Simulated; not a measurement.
## Charge state 0 of Cs_Al in AlN (F-43m)

Aim: the structure, spin and electronic states of Cs_Al in AlN (F-43m) with charge 0. The model is a cell of 54 host atoms with 1 Al taken out and 1 Cs put in.

Calculated with an electronic-structure code; plane-wave PAW DFT, r2SCAN; relaxation and single points of a defect supercell.

## 1. Starting point

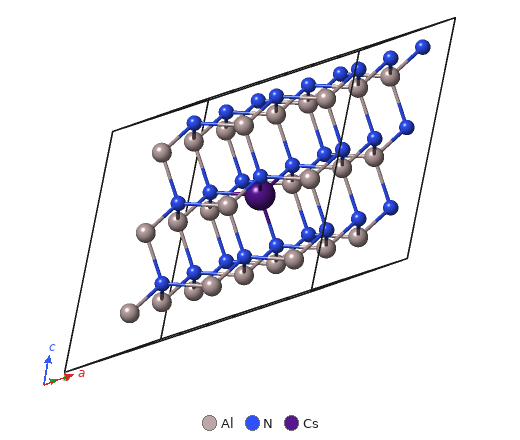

The cell as given, slightly off an axis (aluminium light grey, nitrogen blue, caesium purple).

The cell holds 54 atoms: 26 Al, 27 N and 1 Cs. Cell: a = 9.269 Å, b = 9.269 Å, c = 9.269 Å, α = 60.0°, β = 60.0°, γ = 60.0°. It derives from AlN (space group F-43m). Nearest the centre at fractional (0.333, 0.667, 0.667): Cs35 at 0.00 Å, N34 at 1.89 Å, N30 at 1.89 Å, N18 at 1.89 Å, N36 at 1.89 Å, Al23 at 3.09 Å, Al31 at 3.09 Å, Al5 at 3.09 Å.

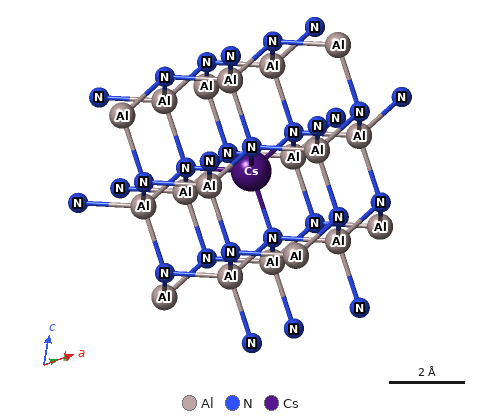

The atoms within 5 Å of the centre.

As a file:

```xyz
54
Lattice="0.0000 6.5542 6.5542 6.5542 0.0000 6.5542 6.5542 6.5542 0.0000" Properties=species:S:1:pos:R:3 pbc="T T T"
Al    0.0000    0.0000    0.0000
N     1.0924    1.0924    1.0924
Al    2.1847    2.1847    0.0000
N     3.2771    3.2771    1.0924
Al    4.3695    4.3695    0.0000
N     5.4618    5.4618    1.0924
Al    2.1847    0.0000    2.1847
N     3.2771    1.0924    3.2771
Al    4.3695    2.1847    2.1847
N     5.4618    3.2771    3.2771
Al    6.5542    4.3695    2.1847
N     7.6466    5.4618    3.2771
Al    4.3695    0.0000    4.3695
N     5.4618    1.0924    5.4618
Al    6.5542    2.1847    4.3695
N     7.6466    3.2771    5.4618
Al    8.7389    4.3695    4.3695
N     9.8313    5.4618    5.4618
Al    0.0000    2.1847    2.1847
N     1.0924    3.2771    3.2771
Al    2.1847    4.3695    2.1847
N     3.2771    5.4618    3.2771
Al    4.3695    6.5542    2.1847
N     5.4618    7.6466    3.2771
Al    2.1847    2.1847    4.3695
N     3.2771    3.2771    5.4618
Al    4.3695    4.3695    4.3695
N     5.4618    5.4618    5.4618
Al    6.5542    6.5542    4.3695
N     7.6466    7.6466    5.4618
Al    4.3695    2.1847    6.5542
N     5.4618    3.2771    7.6466
Al    6.5542    4.3695    6.5542
N     7.6466    5.4618    7.6466
Cs    8.7389    6.5542    6.5542
N     9.8313    7.6466    7.6466
Al    0.0000    4.3695    4.3695
N     1.0924    5.4618    5.4618
Al    2.1847    6.5542    4.3695
N     3.2771    7.6466    5.4618
Al    4.3695    8.7389    4.3695
N     5.4618    9.8313    5.4618
Al    2.1847    4.3695    6.5542
N     3.2771    5.4618    7.6466
Al    4.3695    6.5542    6.5542
N     5.4618    7.6466    7.6466
Al    6.5542    8.7389    6.5542
N     7.6466    9.8313    7.6466
Al    4.3695    4.3695    8.7389
N     5.4618    5.4618    9.8313
Al    6.5542    6.5542    8.7389
N     7.6466    7.6466    9.8313
Al    8.7389    8.7389    8.7389
N     9.8313    9.8313    9.8313
```

The host's dielectric constants go in as inputs: 4.64 for the electrons alone, 8.51 with the ions, computed on the host (DFPT, PBEsol, on the r2SCAN cell), and a cell off the functional's own equilibrium shifts the ionic part.

The cell's shortest repeat is 9.3 Å.

Spin is on, and the cell's moment is fixed at 2 μB.

## 2. Geometry, r2SCAN

Random displacements of about 0.05 Å break the site symmetry at the start, so that the relaxation can reach a distorted minimum if there is one. Forces are taken at one point at (¼, ¼, ¼). The moment is locked at 2 μB to get this spin state; other moments, where tried, are runs of their own.

q0_M2.relax/input.yaml reads:

```yaml
crystal:
  lattice:
    - [0.0, 6.55418986, 6.55418986]
    - [6.55418986, 0.0, 6.55418986]
    - [6.55418986, 6.55418986, 0.0]
  atoms:
    - { symbol: Al, position: [0.0, 0.0, 0.0] }
    - { symbol: "N", position: [0.08333333, 0.08333333, 0.08333333] }
    - { symbol: Al, position: [0.0, 0.0, 0.33333333] }
    - { symbol: "N", position: [0.08333333, 0.08333333, 0.41666667] }
    - { symbol: Al, position: [0.0, 0.0, 0.66666667] }
    - { symbol: "N", position: [0.08333333, 0.08333333, 0.75] }
    - { symbol: Al, position: [0.0, 0.33333333, 0.0] }
    - { symbol: "N", position: [0.08333333, 0.41666667, 0.08333333] }
    - { symbol: Al, position: [0.0, 0.33333333, 0.33333333] }
    - { symbol: "N", position: [0.08333333, 0.41666667, 0.41666667] }
    - { symbol: Al, position: [0.0, 0.33333333, 0.66666667] }
    - { symbol: "N", position: [0.08333333, 0.41666667, 0.75] }
    - { symbol: Al, position: [0.0, 0.66666667, 0.0] }
    - { symbol: "N", position: [0.08333333, 0.75, 0.08333333] }
    - { symbol: Al, position: [0.0, 0.66666667, 0.33333333] }
    - { symbol: "N", position: [0.08333333, 0.75, 0.41666667] }
    - { symbol: Al, position: [0.0, 0.66666667, 0.66666667] }
    - { symbol: "N", position: [0.08333333, 0.75, 0.75] }
    - { symbol: Al, position: [0.33333333, 0.0, 0.0] }
    - { symbol: "N", position: [0.41666667, 0.08333333, 0.08333333] }
    - { symbol: Al, position: [0.33333333, 0.0, 0.33333333] }
    - { symbol: "N", position: [0.41666667, 0.08333333, 0.41666667] }
    - { symbol: Al, position: [0.33333333, 0.0, 0.66666667] }
    - { symbol: "N", position: [0.41666667, 0.08333333, 0.75] }
    - { symbol: Al, position: [0.33333333, 0.33333333, 0.0] }
    - { symbol: "N", position: [0.41666667, 0.41666667, 0.08333333] }
    - { symbol: Al, position: [0.33333333, 0.33333333, 0.33333333] }
    - { symbol: "N", position: [0.41666667, 0.41666667, 0.41666667] }
    - { symbol: Al, position: [0.33333333, 0.33333333, 0.66666667] }
    - { symbol: "N", position: [0.41666667, 0.41666667, 0.75] }
    - { symbol: Al, position: [0.33333333, 0.66666667, 0.0] }
    - { symbol: "N", position: [0.41666667, 0.75, 0.08333333] }
    - { symbol: Al, position: [0.33333333, 0.66666667, 0.33333333] }
    - { symbol: "N", position: [0.41666667, 0.75, 0.41666667] }
    - { symbol: Cs, position: [0.33333333, 0.66666667, 0.66666667] }
    - { symbol: "N", position: [0.41666667, 0.75, 0.75] }
    - { symbol: Al, position: [0.66666667, 0.0, 0.0] }
    - { symbol: "N", position: [0.75, 0.08333333, 0.08333333] }
    - { symbol: Al, position: [0.66666667, 0.0, 0.33333333] }
    - { symbol: "N", position: [0.75, 0.08333333, 0.41666667] }
    - { symbol: Al, position: [0.66666667, 0.0, 0.66666667] }
    - { symbol: "N", position: [0.75, 0.08333333, 0.75] }
    - { symbol: Al, position: [0.66666667, 0.33333333, 0.0] }
    - { symbol: "N", position: [0.75, 0.41666667, 0.08333333] }
    - { symbol: Al, position: [0.66666667, 0.33333333, 0.33333333] }
    - { symbol: "N", position: [0.75, 0.41666667, 0.41666667] }
    - { symbol: Al, position: [0.66666667, 0.33333333, 0.66666667] }
    - { symbol: "N", position: [0.75, 0.41666667, 0.75] }
    - { symbol: Al, position: [0.66666667, 0.66666667, 0.0] }
    - { symbol: "N", position: [0.75, 0.75, 0.08333333] }
    - { symbol: Al, position: [0.66666667, 0.66666667, 0.33333333] }
    - { symbol: "N", position: [0.75, 0.75, 0.41666667] }
    - { symbol: Al, position: [0.66666667, 0.66666667, 0.66666667] }
    - { symbol: "N", position: [0.75, 0.75, 0.75] }
  host:
    repeats: [3, 3, 3]
    atoms:
      - { symbol: Al, position: [0.0, 0.0, 0.0] }
      - { symbol: "N", position: [0.25, 0.25, 0.25] }
basis:
  ecutwfc: 500
  xc_grid: 2
hamiltonian:
  xc: r2scan
  pseudopotentials: { kind: paw, paw: { folder: soft_1 } }
kpoints:
  mp_grid: { grid: [1, 1, 1], shift: [0.25, 0.25, 0.25] }
magnetization:
  spin_polarized: true
  initial_magnetization: 2
  spin_locking: { lock_magnetization: hard }
scf:
  occupations: { method: fixed }
  max_iter: 60
output:
  forces: true
  charged_corrections:
    epsilon: 4.64
    static_epsilon: 8.51
    defect_position: [0.333333, 0.666667, 0.666667]
relax:
  f_tol: 0.02
  max_steps: 80
  random_displacement: { amplitude: 0.05, seed: 3270 }
checkpoint:
  write: "../q0_M2.relax.run"
  compress: false
  write_wavefunctions: true
  write_every: 100000
```

Command:

```
$ dft run input.yaml --threads 4 --pin off --max-ram 7536MiB --backend cpu --events-out ev --progress --plain --runs-dir out
```

Numbers of over 12 decimals in the logs are rounded to 6 here.

The log of the run:

```text
[... repeated set-up lines and file paths are left out, and long positions are rounded to six places ...]
Warning: This run holds its total moment fixed (magnetization.spin_locking.lock_magnetization: hard) and mixes its density by anderson or broyden (scf.mixing.algorithm, typed or taken by auto). [...]
Engine: dft, aarch64-unknown-linux-gnu
Pseudopotentials: kind: paw
Pseudopotential: Al, paw, valence charge 3, recommended cutoff 500 eV (meta_gga), soft_1/Al.paw
Pseudopotential: N, paw, valence charge 5, recommended cutoff 500 eV (meta_gga), soft_1/N.paw
Pseudopotential: Cs, paw, valence charge 9, recommended cutoff 500 eV (meta_gga), soft_1/Cs.paw
Functional definition: r2SCAN
  parameter k0 = 0.174
  parameter k1 = 0.065
  parameter a1 = 4.9479
  exchange = r2scan_x(k0 = k0, k1 = k1, a1 = a1)
  correlation = r2scan_c
Crystal: 54 atoms, lattice volume = 563.102 Å³
Basis set: ecut = 500 eV, 14331 PW (Γ), exchange–correlation on 144×144×144 points (8 copies of the dense FFT grid, shifted against one another)
Bands: 166, of which v1, the nominal top of the filled ones, is band 111 counted from 1 (110 counted from 0)
Symmetry: 1 space group operations
k-points: 1
Non-local potential: Al, projectors of the file, l = 0: 2, l = 1: 2, l = 2: 1
Non-local potential: N, projectors of the file, l = 0: 2, l = 1: 2, l = 2: 1
Non-local potential: Cs, projectors of the file, l = 0: 3, l = 1: 2, l = 2: 2, l = 3: 2
PAW form: soft (Blöchl's): semilocal exchange-correlation on the pseudo side does not see the compensation charge
PAW frozen core: Al, regenerated for the run's functional (the file was generated under x = pbe(κ = 0.804, μ = 0.219515), c = pbe(β = 0.066725))
PAW frozen core: N, regenerated for the run's functional (the file was generated under x = pbe(κ = 0.804, μ = 0.219515), c = pbe(β = 0.066725))
PAW frozen core: Cs, regenerated for the run's functional (the file was generated under x = pbe(κ = 0.804, μ = 0.219515), c = pbe(β = 0.066725))
PAW one-centre angular grid: Al, 302 points (default); XC on 160 Gauss nodes
PAW one-centre angular grid: N, 302 points (default); XC on 160 Gauss nodes
PAW one-centre angular grid: Cs, 302 points (default); XC on 160 Gauss nodes
Initial density: superposition of atomic densities (chi_scale 0.1, normalization cell, long waves kept (reshape's long-wave potential 0.07 eV rms))
Starting moments: Σ|m| = 2 μB on 54 of 54 sites
Initial wavefunctions: pseudopotential atomic-orbital guess
Functional: x = r2scan, c = r2scan; τ floored in thin density (d = 2e-4 eV/Å³)
SCF iter   1: F=—  HF=-30217.116431 eV  |F-HF|=—  |Δ(HF+E_count)|=         —  Δρ=6.96e-2 (↑6.96e-2 ↓6.78e-2)  dr2=1.33e2  dr2_τ=3.86e0  dr2_m=4.16e-1  M=2.000 μB ∫|m|=2.028 μB  β_m=1.20  ethr=3.10e-3  ⟨swp⟩=5.0  Hψ=1148  notcnv=0  defer=100
preconditioner: auto → Resta (q_TF=auto, 2.336 Å⁻¹)  ε∞=3.4  [insulator: Δε(μ)=0.077 eV  Ē_g=15.136 eV  n_scr=112 (ndim 8)  ℏωp=23.2 eV  f_vac=0.000  ε∞_Penn≈3.4]
spin=Collinear: Resta preconditioning applied to the charge; magnetization (m = ρ↑ − ρ↓) channel mixes plain (no charge-response kernel on spin).
SCF iter   2: F=—  HF=-30191.697319 eV  |F-HF|=—  |Δ(HF+E_count)|=    2.54e1  Δρ=3.56e-2 (↑3.56e-2 ↓3.55e-2)  dr2=3.74e1  dr2_τ=2.82e-1  dr2_m=1.08e-2  M=2.000 μB ∫|m|=2.138 μB  β_m=1.20  ethr=3.10e-3  ⟨swp⟩=3.0  Hψ=584  notcnv=0  defer=104  κ⁻¹=1.0e0(r=1)
SCF iter   3: F=—  HF=-30187.084972 eV  |F-HF|=—  |Δ(HF+E_count)|=    4.61e0  Δρ=1.77e-2 (↑1.77e-2 ↓1.77e-2)  dr2=4.32e0  dr2_τ=4.75e-2  dr2_m=1.15e-2  M=2.000 μB ∫|m|=2.172 μB  β_m=1.20  ethr=3.10e-3  ⟨swp⟩=3.0  Hψ=524  notcnv=0  defer=105  κ⁻¹=6.7e-2(r=2)
SCF iter   4: F=—  HF=-30187.571140 eV  |F-HF|=—  |Δ(HF+E_count)|=   4.86e-1  Δρ=1.22e-2 (↑1.20e-2 ↓1.22e-2)  dr2=1.69e0  dr2_τ=2.35e-2  dr2_m=5.76e-3  M=2.000 μB ∫|m|=2.164 μB  β_m=1.20  ethr=1.95e-3  ⟨swp⟩=2.0  Hψ=352  notcnv=0  defer=106  κ⁻¹=5.9e-3(r=3)
SCF iter   5: F=—  HF=-30187.724305 eV  |F-HF|=—  |Δ(HF+E_count)|=   1.53e-1  Δρ=2.81e-3 (↑2.81e-3 ↓2.68e-3)  dr2=1.04e-1  dr2_τ=1.44e-3  dr2_m=7.13e-3  M=2.000 μB ∫|m|=2.176 μB  β_m=1.20  ethr=7.63e-4  ⟨swp⟩=2.0  Hψ=460  notcnv=0  defer=104  κ⁻¹=5.3e-4(r=4)
SCF iter   6: F=—  HF=-30187.744531 eV  |F-HF|=—  |Δ(HF+E_count)|=   2.02e-2  Δρ=1.90e-3 (↑1.58e-3 ↓1.90e-3)  dr2=5.18e-2  dr2_τ=3.51e-4  dr2_m=5.47e-4  M=2.000 μB ∫|m|=2.162 μB  β_m=1.20  ethr=4.71e-5  ⟨swp⟩=2.5  Hψ=517  notcnv=0  defer=106  κ⁻¹=3.5e-4(r=5)
SCF iter   7: F=—  HF=-30187.744818 eV  |F-HF|=—  |Δ(HF+E_count)|=   2.87e-4  Δρ=1.06e-3 (↑9.04e-4 ↓1.06e-3)  dr2=1.67e-2  dr2_τ=8.89e-5  dr2_m=2.49e-4  M=2.000 μB ∫|m|=2.161 μB  β_m=1.20  ethr=2.33e-5  ⟨swp⟩=3.0  Hψ=461  notcnv=0  defer=106  κ⁻¹=6.1e-5(r=6)
SCF iter   8: F=—  HF=-30187.743872 eV  |F-HF|=—  |Δ(HF+E_count)|=   9.47e-4  Δρ=4.34e-4 (↑4.34e-4 ↓2.58e-4)  dr2=1.98e-3  dr2_τ=2.95e-5  dr2_m=1.47e-4  M=2.000 μB ∫|m|=2.159 μB  β_m=1.20  ethr=7.52e-6  ⟨swp⟩=2.5  Hψ=460  notcnv=0  defer=106  κ⁻¹=2.9e-5(r=7)
SCF iter   9: F=—  HF=-30187.744932 eV  |F-HF|=—  |Δ(HF+E_count)|=   1.06e-3  Δρ=4.11e-4 (↑1.67e-4 ↓4.11e-4)  dr2=1.09e-3  dr2_τ=1.69e-5  dr2_m=2.29e-4  M=2.000 μB ∫|m|=2.158 μB  β_m=1.20  ethr=8.91e-7  ⟨swp⟩=2.0  Hψ=558  notcnv=0  defer=106  κ⁻¹=5.4e-6(r=8)
[...]
relax step   4: F+E_penalty+E_count = -30198.44934368 eV  Δ(F+E_penalty+E_count) = -7.098e-1 eV  max|allowed force component| = 2.474e-1 eV/Å  Δτ_max = 0.1860 Å  (8 SCF iters, dr2 threshold 1.00e-4 eV, accepted)
relax step   5: F+E_penalty+E_count = -30198.46460567 eV  Δ(F+E_penalty+E_count) = -1.526e-2 eV  max|allowed force component| = 2.397e-1 eV/Å  Δτ_max = 0.0482 Å  (9 SCF iters, dr2 threshold 3.83e-6 eV, accepted)
relax step   6: F+E_penalty+E_count = -30198.47022850 eV  Δ(F+E_penalty+E_count) = -5.623e-3 eV  max|allowed force component| = 4.051e-2 eV/Å  Δτ_max = 0.0179 Å  (7 SCF iters, dr2 threshold 3.59e-6 eV, accepted)
relax step   7: F+E_penalty+E_count = -30198.45536712 eV  Δ(F+E_penalty+E_count) = +1.486e-2 eV  max|allowed force component| = 4.672e-1 eV/Å  Δτ_max = 0.0323 Å  (11 SCF iters, rejected (line search))
[...]
relax step   8: F+E_penalty+E_count = -30198.47097475 eV  Δ(F+E_penalty+E_count) = -7.463e-4 eV  max|allowed force component| = 1.188e-2 eV/Å  Δτ_max = 0.0068 Å  (11 SCF iters, accepted)
NSCF: frozen V_eff on 1 k-points
the band table was solved once a step of the walk had ended and its energy, with any forces and stress, was formed, with the checks that follow a solve (1898 applications of the Hamiltonian). They found nothing against the state; [...]
iter 1 solved again at ethr=2.38e-11 eV; its pass at ethr=3.10e-3 eV (dr2=5.29e-8 eV) is discarded
SCF iter   1: F=—  HF=-30198.470975 eV  |F-HF|=—  |Δ(HF+E_count)|=         —  Δρ=2.19e-6 (↑1.57e-6 ↓2.19e-6)  dr2=5.29e-8  dr2_τ=7.02e-10  dr2_m=2.41e-9  M=2.000 μB ∫|m|=2.243 μB  β_m=1.20  ethr=2.38e-11  ⟨swp⟩=1.0  Hψ=922  notcnv=0
SCF iter   2: F=-30198.470975 eV  HF=-30198.470975 eV  |F-HF|=2.75e-9  |Δ(HF+E_count)|=   1.02e-8  Δρ=1.49e-6 (↑1.25e-6 ↓1.49e-6)  dr2=3.12e-8  dr2_τ=2.35e-10  dr2_m=3.27e-10  M=2.000 μB ∫|m|=2.243 μB  ethr=2.38e-11  ⟨swp⟩=3.0  Hψ=731  notcnv=0
SCF 9 converged in 2 iterations: F = -30198.470975 eV  dr2 = 3.12e-8
NSCF: frozen V_eff on 1 k-points
the band table was solved once a step of the walk had ended and its energy, with any forces and stress, was formed, with the checks that follow a solve (1276 applications of the Hamiltonian). They found nothing against the state; [...]
SCF converged after 2 iterations
Stability not checked: this state was not tested for a lower state beside it, because the mixer in use, unlike msr1, does not test its closes by its own steps (another_mixer; see scf.mixing.algorithm and scf.lower_state_search)
Magnetization: 2.0000 μB (112.0000 up, 110.0000 down)
Absolute magnetization: 2.2435 μB (∫|ρ↑−ρ↓|, with the PAW one-centre terms)
Spin contamination: 0.0163 ħ² per cell (⟨S²⟩ above its minimum at these occupations)
Per-site moments (μB) at R_I (Å): [(1.3934460944403732e-5, 0.780914), (-0.000747764, 0.780908), (3.128790541672447e-5, 0.780908), [... 51 left out ...]
Free energy (F): -30198.470975 eV
Harris-Foulkes:  -30198.470975 eV  (|F-HF|=2.75e-9)
Internal energy: -30198.470975 eV  (E = F + TS)
E sigma→0 (E₀):  -30198.470975 eV
Fermi energy:    8.704262 (↑ 8.520147, ↓ 8.704262) eV
--- Per-component energies (eV) ---
  E_band       = 385.798584
  E_kinetic    = 4417.446782
  E_local      = -5699.959322  (includes V_loc(G=0)·N_el)
  E_nonlocal   = 1197.487741
  E_hartree    = 2139.394576
  E_xc         = -2742.220385
  E_vxc        = -3313.279821  (∫ρ·V_xc dr)
  E_paw        = -20949.814672  (= ΣΔE_a)
  E_vpaw       = -669.816254  (= ΣTr[D̂ρ^β])
  E_aug_tail   = -0.000192  (compensation charges beyond the density's cutoff)
  E_vtau       = 175.130872  (kinetic-family band-sum trace: ∫τ·v_τ [+ j·A + Jᵃ·Aᵃ] dr)
  E_ewald      = -8558.494322
  E_core_change = -2.311180  (= ΣΔE_core)
  E_smearing   = -0.000000  (= −TS)
  E_closure    = -0.000000  (closes the sum)
  Σ components = -30198.470975   (vs F -30198.470975, Δ=0.00e0)
--- Forces (eV/Å), atoms counted from 1 ---
  atom   1  Al    -0.00312382    -0.00002308     0.00228533
  atom   2  N     -0.00357472    -0.00024161     0.00062135
  [... 2 atoms left out ...]
  atom   5  Al    -0.00286000     0.00702372    -0.00651394
  [... 7 atoms left out ...]
  atom  13  Al     0.00107001    -0.00746186     0.00450922
  [... 4 atoms left out ...]
  atom  18  N     -0.00896113    -0.01154676    -0.00369240
  [... 4 atoms left out ...]
  atom  23  Al     0.00174769     0.00041721    -0.00104424
  [... 6 atoms left out ...]
  atom  30  N      0.00714650     0.00844130     0.00339918
  atom  31  Al     0.00498335    -0.00092408     0.00529001
  [... 2 atoms left out ...]
  atom  34  N      0.00943047     0.00175056     0.00148595
  atom  35  Cs    -0.00218873     0.01007833     0.00871350
  atom  36  N     -0.00840156     0.00593744     0.00340688
  [... 16 atoms left out ...]
  atom  53  Al    -0.00415921    -0.00264876    -0.00241598
  [... 1 atom left out ...]
  max |Σ_I F_I| component: 2.71e-2 eV/Å
--- Band table (eV) ---
  k-point 0 ↑: bands = ["-13.3207", "-8.5533", "-8.0050", "-7.6943", [... 158 left out ...] "18.8042", "18.8174", "18.8710", "19.0109"]
  k-point 0 ↓: bands = ["-13.0681", "-8.4696", "-7.7949", "-7.4492", [... 158 left out ...] "18.8246", "18.8432", "18.8975", "19.0493"]
--- Relaxed structure (8 steps of the walk, 7 accepted, 0 SCFs on fresh bases) ---
  F+E_penalty+E_count = -30198.47097475 eV   max|allowed force component| = 1.188e-2 eV/Å
  atoms:
    - { symbol: Al, position: [-0.001173, 0.000282, -0.000273] }
    - { symbol: N, position: [0.083292, 0.083609, 0.083054] }
    [... 2 atoms left out ...]
    - { symbol: Al, position: [-0.003988, -0.000341, 0.668281] }
    [... 7 atoms left out ...]
    - { symbol: Al, position: [-0.003935, 0.668772, -0.000856] }
    [... 4 atoms left out ...]
    - { symbol: N, position: [0.042857, 0.764307, 0.763879] }
    [... 4 atoms left out ...]
    - { symbol: Al, position: [0.329209, 0.010709, 0.665278] }
    [... 6 atoms left out ...]
    - { symbol: N, position: [0.435371, 0.347805, 0.777701] }
    - { symbol: Al, position: [0.329232, 0.665873, 0.010039] }
    [... 2 atoms left out ...]
    - { symbol: N, position: [0.435636, 0.778457, 0.346749] }
    - { symbol: Cs, position: [0.365237, 0.653178, 0.652084] }
    - { symbol: N, position: [0.435059, 0.773635, 0.772953] }
    [... 16 atoms left out ...]
    - { symbol: Al, position: [0.676455, 0.666287, 0.665686] }
    [... 1 atom left out ...]
```

The job ended after 3.2 min (4 threads of Arm Neoverse V1, shared host; peak memory 1.9 GiB; 12 min of CPU time).

(Continued in part 2 of 2.)

[Logs are printed without paths, hosts, clocks, repeated set-up lines and the standing remarks that a program may print on its own settings, such as how far it seeks lower states.]

[Hosts, paths, dates, database ids (printed as entryN), source tags and the programs' standing remarks are cut or masked in the printed files.]

[A defect's name tells the site on which it was built; relaxed atoms can leave that site.]

[For some hosts the program warned that the k-mesh of the response run may be too coarse for force constants and the static dielectric constant; such warnings are not shown here.]
